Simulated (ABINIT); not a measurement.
## Beyond one shot: TlCl (Pm-3m)

Wanted: G0W0 and self-consistent gaps of TlCl (Pm-3m), with the cost of the cycles.

Program: ABINIT 10.8.3. Level of theory: PBE and many-body steps on it, plane waves. Results are calculated unless marked as measured.

The database entry behind the starting cell differs from later determinations by our own check (0.1 to 0.3 % short, probably kX units), so it need not match the best structure at ambient conditions.

### 1. The structure

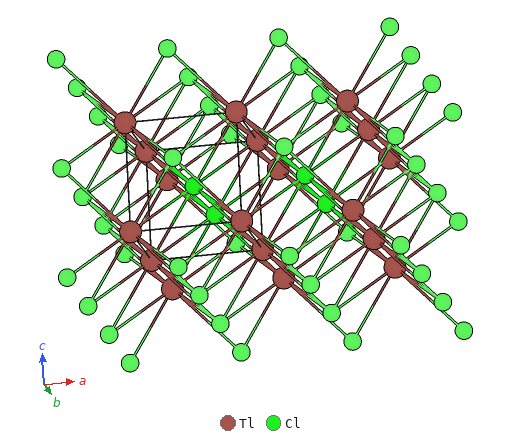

Start, viewed from a free direction; thallium brown, chlorine green. 2×2×1 cells are drawn. Some periodic images of atoms are drawn too.

The cell and positions come from the Crystallography Open Database and are kept as given unless a step says otherwise. Spin-orbit coupling is left out unless a step names it.

### 2. Empty states on the mesh, 4×4×4 mesh, 60 bands

This step: ABINIT 10.8.3; DFT, PBE, plane waves, norm-conserving pseudopotentials.

The sums over transitions need many empty states on a uniform mesh; this step solves for them.

File run.abi:

```
acell 3*1.0 Angstrom
rprim 
  3.834000000000 0.000000000000 0.000000000000
  0.000000000000 3.834000000000 0.000000000000
  0.000000000000 0.000000000000 3.834000000000
ntypat 2
znucl 81 17
natom 2
typat 1 2
xred 
  0.000000000000 0.000000000000 0.000000000000
  0.500000000000 0.500000000000 0.500000000000
pp_dirpath "pseudos"
pseudos "Tl.upf, Cl.upf"
ecut 34
ngkpt 4 4 4
nshiftk 1
shiftk 0 0 0
kptopt 1
chksymbreak 0
iscf -2
irdden 1
istwfk *1
nband 60
nbdbuf 4
tolwfr 1e-09
nstep 60
prtvol 0
indata_prefix "in"
outdata_prefix "out"
tmpdata_prefix "tmp"
```

Launch:

```bash
OMP_NUM_THREADS=1 mpirun -n 4 abinit run.abi > log
```

Numbers of over 12 decimals in the logs are rounded to 6 here.

The log of the run:

```text
.Version 10.8.3 of ABINIT. v10.8.2 released Aug 2026.

 Symmetries : space group Pm -3 m (#221); Bravais cP (primitive cubic)
[... echo of the input left out ...]
== DATASET  1 ==================================================================
-   mpi_nproc: 4, omp_nthreads: 1 (-1 if OMP is not activated)

--- !DatasetInfo
iteration_state: {dtset: 1, }
dimensions: {natom: 2, nkpt: 10, mband: 60, nsppol: 1, nspinor: 1, nspden: 1, mpw: 3695, }
cutoff_energies: {ecut:  34.0, pawecutdg:  -1.0, }
[...]
1.37374    1.43322    1.43322    1.43322    1.47366    1.47366    1.47366    1.49852
   1.49852    1.49852    1.54415    1.70757    1.74247    1.74247    1.75639    1.75639
   1.75639    1.82588    1.82588    1.82590
 prteigrs : prtvol=0 or 1, do not print more k-points.

== END DATASET(S) ==============================================================
================================================================================

 -outvars: echo values of variables after computation  --------
            nband          60
             nkpt          10
          spgroup         221
 [... the other variables as echoed above ...]

 Calculation completed.
```

Elapsed: 19 s, on 4 MPI ranks of Arm Neoverse V1, shared host; peak memory 0.28 GiB; 76 s of CPU time.

Numbers from this step:

```
gap                                                           : 2.082 eV
k of the valence top                                          : 0.5, 0, 0
k of the conduction bottom                                    : 0.5, 0, 0
least direct gap                                              : 2.082 eV
k points computed                                             : 10
lowest point of the top converged band, above the valence top : 40.77 eV
```

On this mesh the gap is 2.082 eV.

The density comes from a self-consistent run that is not shown.

### 3. Screening, 4×4×4 mesh, 56 bands, screening to 108.8 eV

The RPA dielectric matrix is built and inverted for each q.

This step: RPA screening on PBE, plane waves, norm-conserving pseudopotentials.

Edit run.abi of step 2 so:

```diff
@@ -20,10 +20,11 @@
 chksymbreak 0
-iscf -2
-irdden 1
 istwfk *1
-nband 60
-nbdbuf 4
-tolwfr 1e-09
-nstep 60
-prtvol 0
+occopt 1
+irdwfk 1
+optdriver 3
+nband 56
+ecuteps 4
+inclvkb 2
+awtr 1
+symchi 1
 indata_prefix "in"
```

The log of the run:

```text
.Version 10.8.3 of ABINIT. v10.8.2 released Aug 2026.

 Symmetries : space group Pm -3 m (#221); Bravais cP (primitive cubic)
[... echo of the input left out ...]
== DATASET  1 ==================================================================
-   mpi_nproc: 4, omp_nthreads: 1 (-1 if OMP is not activated)

--- !DatasetInfo
iteration_state: {dtset: 1, }
dimensions: {natom: 2, nkpt: 10, mband: 56, nsppol: 1, nspinor: 1, nspden: 1, mpw: 3695, }
cutoff_energies: {ecut:  34.0, pawecutdg:  -1.0, }
electrons: {nelect:   2.80000000E+01, charge:   0.00000000E+00, occopt:   1.00000000E+00, tsmear:   1.00000000E-02, }

 SCREENING: Calculation of the susceptibility and dielectric matrices

 Based on a program developped by R.W. Godby, V. Olevano, G. Onida, and L. Reining.
 Incorporated in ABINIT by V. Olevano, G.-M. Rignanese, and M. Torrent.
.Using double precision arithmetic ; gwpc =  8

[... cell and pseudopotentials left out ...]
--------------------------------------------------------------------------------

 ==== K-mesh for the wavefunctions ====
 Number of points in the irreducible wedge :    10
[... list of points left out ...]
 Together with 48 symmetry operations and time-reversal symmetry
 yields    64 points in the full Brillouin Zone.

 ==== Q-mesh for the screening function ====
 Number of points in the irreducible wedge :    10
[... list of points left out ...]
 Together with 48 symmetry operations and time-reversal symmetry
 yields    64 points in the full Brillouin Zone.

 setmesh: FFT mesh size selected  =    25x   25x   25
          total number of points  =        15625

 vcoul_init : cutoff-mode = AUXILIARY_FUNCTION
 q-points for optical limit:   1
     1)      0.000010    0.000020    0.000030

- screening: taking advantage of time-reversal symmetry
- Maximum band index for partially occupied states nbvw = 14
- Remaining bands to be divided among processors   nbcw = 42
- Number of bands treated by each node ~10

 Number of electrons calculated from density =   28.0000; Expected =   28.0000
 average of density, n =  0.073622
 r_s =    1.4801
 omega_plasma =   26.1733 [eV]

 calculating chi0 at frequencies [eV] :
  1    0.000000E+00    0.000000E+00
  2    0.000000E+00    2.617328E+01

--------------------------------------------------------------------------------
  q-point number  1        q = ( 0.000000, 0.000000, 0.000000) [r.l.u.]
--------------------------------------------------------------------------------
[... chi0 elements left out ...]
 For q-point:  0.000010 0.000020 0.000030
  dielectric constant =   5.5053
  dielectric constant without local fields =   6.4279

  Average fulfillment of the sum rule on Im[epsilon] for q-point    1 :     47.29  [%]
[... wings left out ...]
  q-point number  2        q = ( 0.250000, 0.000000, 0.000000) [r.l.u.]
--------------------------------------------------------------------------------
[... chi0 elements left out ...]
  Average fulfillment of the sum rule on Im[epsilon] for q-point    2 :     66.53  [%]

 [... 8 further q-points ...]
```

The job ended after 15 s (4 MPI ranks; peak memory 0.65 GiB).

This step gave:

| Property | Result |
| --- | --- |
| ε∞ with local fields, on this mesh, along the program's q direction | 5.505 |
| the same without local fields | 6.428 |
| plasma frequency | 26.17 eV |
| plane waves in the screening matrix | 147 |

Local fields lower ε∞ by 14 %. On a Γ-centred mesh this coarse the value itself is usually too large, while a short band sum pulls it down.

### 4. G0W0

The self-energy is evaluated for the states that the input lists, and the levels follow from it, in one-shot runs by the linearised quasiparticle equation.

This step: G0W0 on PBE, plane waves, norm-conserving pseudopotentials.

Edit run.abi of step 3 so:

```diff
@@ -23,8 +23,17 @@
 irdwfk 1
-optdriver 3
+optdriver 4
 nband 56
+gwcalctyp 0
+ecutsigx 34
+symsigma 1
+nkptgw 2
+kptgw 
+  0.5000000000 0.0000000000 0.0000000000
+  0.0000000000 0.0000000000 0.0000000000
+bdgw 
+  12 17
+  12 16
 ecuteps 4
-inclvkb 2
-awtr 1
-symchi 1
+irdscr 1
+ppmodel 1
 indata_prefix "in"
```

The log of the run:

```text
.Version 10.8.3 of ABINIT. v10.8.2 released Aug 2026.

 Symmetries : space group Pm -3 m (#221); Bravais cP (primitive cubic)
[... echo of the input left out ...]
== DATASET  1 ==================================================================
-   mpi_nproc: 4, omp_nthreads: 1 (-1 if OMP is not activated)

--- !DatasetInfo
iteration_state: {dtset: 1, }
dimensions: {natom: 2, nkpt: 10, mband: 56, nsppol: 1, nspinor: 1, nspden: 1, mpw: 3695, }
cutoff_energies: {ecut:  34.0, pawecutdg:  -1.0, }
electrons: {nelect:   2.80000000E+01, charge:   0.00000000E+00, occopt:   1.00000000E+00, tsmear:   1.00000000E-02, }

 SIGMA: Calculation of the GW corrections

 Based on a program developped by R.W. Godby, V. Olevano, G. Onida, and L. Reining.
 Incorporated in ABINIT by V. Olevano, G.-M. Rignanese, and M. Torrent.
.Using double precision arithmetic ; gwpc =  8

[... cell and pseudopotentials left out ...]
--------------------------------------------------------------------------------

 ==== K-mesh for the wavefunctions ====
 Number of points in the irreducible wedge :    10
[... list of points left out ...]
 Together with 48 symmetry operations and time-reversal symmetry
 yields    64 points in the full Brillouin Zone.

 ==== Q-mesh for screening function ====
 Number of points in the irreducible wedge :    10
[... list of points left out ...]
 Together with 48 symmetry operations and time-reversal symmetry
 yields    64 points in the full Brillouin Zone.

 vcoul_init : cutoff-mode = AUXILIARY_FUNCTION
 q-points for optical limit:   1
     1)      0.000010    0.000020    0.000030
 setmesh: FFT mesh size selected  =    40x   40x   40
          total number of points  =        64000

 Number of electrons calculated from density =   28.0000; Expected =   28.0000
 average of density, n =  0.073622
 r_s =    1.4801
 omega_plasma =   26.1733 [eV]

 === KS Band Gaps ===
  >>>> For spin  1
   Minimum direct gap =   2.0816 [eV], located at k-point      :   0.5000  0.0000  0.0000
   Fundamental gap    =   2.0816 [eV], Top of valence bands at :   0.5000  0.0000  0.0000
                                       Bottom of conduction at :   0.5000  0.0000  0.0000
 SIGMA fundamental parameters:
 PLASMON POLE MODEL  1
 number of plane-waves for SigmaX                 3695
 number of plane-waves for SigmaC and W            147
 number of plane-waves for wavefunctions          3695
 number of bands                                    56
 number of independent spin polarizations            1
 number of spinorial components                      1
 number of k-points in IBZ                          10
 number of q-points in IBZ                          10
 number of symmetry operations                      48
 number of k-points in BZ                           64
 number of q-points in BZ                           64
 number of frequencies for dSigma/dE                 9
 frequency step for dSigma/dE [eV]                0.25
 number of omega for Sigma on real axis              0
 max omega for Sigma on real axis  [eV]           0.00
 zcut for avoiding poles [eV]                     0.10

 EPSILON^-1 parameters (SCR file):
 dimension of the eps^-1 matrix on file            147
 dimension of the eps^-1 matrix used               147
 number of plane-waves for wavefunctions          3695
 number of bands                                    56
 number of q-points in IBZ                          10
 number of frequencies                               2
 number of real frequencies                          1
 number of imag frequencies                          1

 matrix elements of self-energy operator (all in [eV])

 Perturbative Calculation

--- !SelfEnergy_ee
iteration_state: {dtset: 1, }
kpoint     : [   0.500,    0.000,    0.000, ]
spin       : 1
KS_gap     :    2.082
QP_gap     :    3.162
Delta_QP_KS:    1.081
data: !SigmaeeData |
     Band     E0 <VxcDFT>   SigX SigC(E0)      Z dSigC/dE  Sig(E)    E-E0       E
       12   3.031 -14.475 -18.756   3.323   0.779  -0.284 -15.221  -0.746   2.286
       13   3.031 -14.475 -18.756   3.323   0.779  -0.284 -15.221  -0.746   2.286
       14   4.127 -14.751 -17.532   2.071   0.798  -0.253 -15.317  -0.566   3.561
       15   6.209  -9.276  -5.793  -2.867   0.835  -0.198  -8.762   0.514   6.723
       16  10.684 -10.266  -5.606  -3.447   0.828  -0.207  -9.262   1.004  11.688
       17  10.684 -10.266  -5.606  -3.447   0.828  -0.207  -9.262   1.004  11.688

--- !SelfEnergy_ee
iteration_state: {dtset: 1, }
kpoint     : [   0.000,    0.000,    0.000, ]
spin       : 1
KS_gap     :    9.325
QP_gap     :   10.699
Delta_QP_KS:    1.373
data: !SigmaeeData |
     Band     E0 <VxcDFT>   SigX SigC(E0)      Z dSigC/dE  Sig(E)    E-E0       E
       12   2.600 -13.758 -18.142   3.348   0.778  -0.285 -14.564  -0.807   1.794
       13   2.600 -13.758 -18.142   3.348   0.778  -0.285 -14.564  -0.807   1.794
       14   2.600 -13.758 -18.142   3.348   0.778  -0.285 -14.564  -0.807   1.794
       15  11.926  -8.940  -4.482  -3.772   0.827  -0.210  -8.373   0.567  12.493
       16  11.926  -8.940  -4.482  -3.772   0.827  -0.210  -8.373   0.567  12.493

== END DATASET(S) ==============================================================
================================================================================

 -outvars: echo values of variables after computation  --------
           etotal      0.0000000000E+00
            nband          56
             nkpt          10
          spgroup         221
 [... the other variables as echoed above ...]

 Calculation completed.
```

Elapsed: 5.9 s, on 4 MPI ranks; peak memory 0.68 GiB.

This step gave:

```yaml
g0w0_gap_on_the_points_computed: 3.162 eV
starting_gap_on_the_mesh: 2.082 eV
k_of_the_valence_top: 0.5, 0, 0
k_of_the_conduction_bottom: 0.5, 0, 0
z_at_the_valence_top: 0.798
z_at_the_conduction_bottom: 0.835
least_direct_g0w0_gap_on_the_computed_points: 3.162 eV
```

The gap on the mesh goes from 2.08 eV to 3.16 eV, a correction of +1.08 eV.

### 5. QSGW, cycle 1

This step: QSGW on PBE, plane waves, norm-conserving pseudopotentials.

Edit run.abi of step 4 so:

```diff
@@ -25,12 +25,28 @@
 nband 56
-gwcalctyp 0
+gwcalctyp 28
 ecutsigx 34
-symsigma 1
-nkptgw 2
+symsigma 0
+nkptgw 10
 kptgw 
+  0.0000000000 0.0000000000 0.0000000000
+  0.2500000000 0.0000000000 0.0000000000
   0.5000000000 0.0000000000 0.0000000000
-  0.0000000000 0.0000000000 0.0000000000
+  0.2500000000 0.2500000000 0.0000000000
+  0.5000000000 0.2500000000 0.0000000000
+  0.5000000000 0.5000000000 0.0000000000
+  0.2500000000 0.2500000000 0.2500000000
+  0.5000000000 0.2500000000 0.2500000000
+  0.5000000000 0.5000000000 0.2500000000
+  0.5000000000 0.5000000000 0.5000000000
 bdgw 
-  12 17
-  12 16
+  11 20
+  11 20
+  11 20
+  11 20
+  11 20
+  11 20
+  11 20
+  11 20
+  11 20
+  11 20
 ecuteps 4
@@ -38,2 +54,3 @@
 ppmodel 1
+rhoqpmix 0.3
 indata_prefix "in"
```

The log of the run:

```text
.Version 10.8.3 of ABINIT. v10.8.2 released Aug 2026.

 Symmetries : space group Pm -3 m (#221); Bravais cP (primitive cubic)
[... echo of the input left out ...]
== DATASET  1 ==================================================================
-   mpi_nproc: 4, omp_nthreads: 1 (-1 if OMP is not activated)

--- !DatasetInfo
iteration_state: {dtset: 1, }
dimensions: {natom: 2, nkpt: 10, mband: 56, nsppol: 1, nspinor: 1, nspden: 1, mpw: 3695, }
cutoff_energies: {ecut:  34.0, pawecutdg:  -1.0, }
electrons: {nelect:   2.80000000E+01, charge:   0.00000000E+00, occopt:   1.00000000E+00, tsmear:   1.00000000E-02, }

 SIGMA: Calculation of the GW corrections

 Based on a program developped by R.W. Godby, V. Olevano, G. Onida, and L. Reining.
 Incorporated in ABINIT by V. Olevano, G.-M. Rignanese, and M. Torrent.
.Using double precision arithmetic ; gwpc =  8

[... cell and pseudopotentials left out ...]
--------------------------------------------------------------------------------

 ==== K-mesh for the wavefunctions ====
 Number of points in the irreducible wedge :    10
[... list of points left out ...]
 Together with 48 symmetry operations and time-reversal symmetry
 yields    64 points in the full Brillouin Zone.

 ==== Q-mesh for screening function ====
 Number of points in the irreducible wedge :    10
[... list of points left out ...]
 Together with 48 symmetry operations and time-reversal symmetry
 yields    64 points in the full Brillouin Zone.

 vcoul_init : cutoff-mode = AUXILIARY_FUNCTION
 q-points for optical limit:   1
     1)      0.000010    0.000020    0.000030
 setmesh: FFT mesh size selected  =    40x   40x   40
          total number of points  =        64000

 Number of electrons calculated from density =   28.0000; Expected =   28.0000
[...]
spin       : 1
KS_gap     :    5.247
QP_gap     :    7.114
Delta_QP_KS:    1.867
data: !SigmaeeData |
     Band     E_DFT   <VxcDFT>   E(N-1)  <Hhartree>   SigX  SigC[E(N-1)]    Z     dSigC/dE  Sig[E(N)]  DeltaE  E(N)_pert E(N)_diago
[...]
--- !SelfEnergy_ee
iteration_state: {dtset: 1, }
kpoint     : [   0.500,    0.500,    0.500, ]
spin       : 1
KS_gap     :    4.557
QP_gap     :    6.353
Delta_QP_KS:    1.796
data: !SigmaeeData |
     Band     E_DFT   <VxcDFT>   E(N-1)  <Hhartree>   SigX  SigC[E(N-1)]    Z     dSigC/dE  Sig[E(N)]  DeltaE  E(N)_pert E(N)_diago
[...]
19    16.964   -10.446    16.964    27.410    -4.868    -4.770     1.000     0.000    -9.639     0.807    17.772    17.781
       20    16.964   -10.446    16.964    27.410    -4.868    -4.770     1.000     0.000    -9.639     0.807    17.772    17.781

 New Fermi energy :        1.882211E-01 Ha ,    5.121756E+00 eV

 === QP Band Gaps ===
  >>>> For spin  1
   Minimum direct gap =   3.4068 [eV], located at k-point      :   0.5000  0.0000  0.0000
   Fundamental gap    =   3.4068 [eV], Top of valence bands at :   0.5000  0.0000  0.0000
                                       Bottom of conduction at :   0.5000  0.0000  0.0000

 writing QP data on file : out_QPS

 Convergence of QP corrections
 >>>>> For spin  1 <<<<<
.  kptgw no:  1; Maximum DeltaE = (   0.000   0.000) for band index:  8
.  kptgw no:  2; Maximum DeltaE = (  -1.309   0.000) for band index:  1
.  kptgw no:  3; Maximum DeltaE = (   0.617   0.003) for band index: 10
[...]
.  kptgw no:  9; Maximum DeltaE = (  -1.048   0.000) for band index:  3
.  kptgw no: 10; Maximum DeltaE = (  -1.172   0.000) for band index:  2

== END DATASET(S) ==============================================================
================================================================================

 -outvars: echo values of variables after computation  --------
           etotal      0.0000000000E+00
            nband          56
             nkpt          10
          spgroup         221
 [... the other variables as echoed above ...]

 Calculation completed.
```

Wall time 65 s (4 MPI ranks); peak memory 1 GiB; 4.3 min of CPU time.

This step gave:

| Item | Value |
| --- | --- |
| quasiparticle gap on the mesh | 3.407 eV |
| gap of the density functional on the mesh | 2.082 eV |
| k of the valence top | 0.5, 0, 0 |
| k of the conduction bottom | 0.5, 0, 0 |
| Z at the valence top | 1 |
| Z at the conduction bottom | 1 |
| least direct quasiparticle gap on the computed points | 3.407 eV |

Against G0W0 in ABINIT (4×4×4 mesh, 56 bands, screening to 108.8 eV, Godby-Needs plasmon pole), the gap moves by +0.245 eV.

(Part 1 of 4 ends here.)

[Paths, hosts, dates, memory and timing lines, banners, echoed tables and standing remarks are left out of the program output.]

[Logs are printed without paths, hosts, clocks, repeated set-up lines and the standing remarks that a program may print on its own settings, such as how far it seeks lower states.]

[Runs of the session that timed out or met a known fault of the program may be left out.]

[Hosts, paths, dates, database ids (printed as entryN), source tags and the programs' standing remarks are cut or masked in the printed files.]

[G0W0 gaps are taken among the corrected bands and points alone; a level outside them can change the order at an edge.]

[Where the unnamed code stands beside ABINIT at settings called matched, ABINIT's density can come from a denser mesh and the files from another edition; pairs whose starting gaps differed by over 0.03 eV were left out, so agreement reads better than it is.]
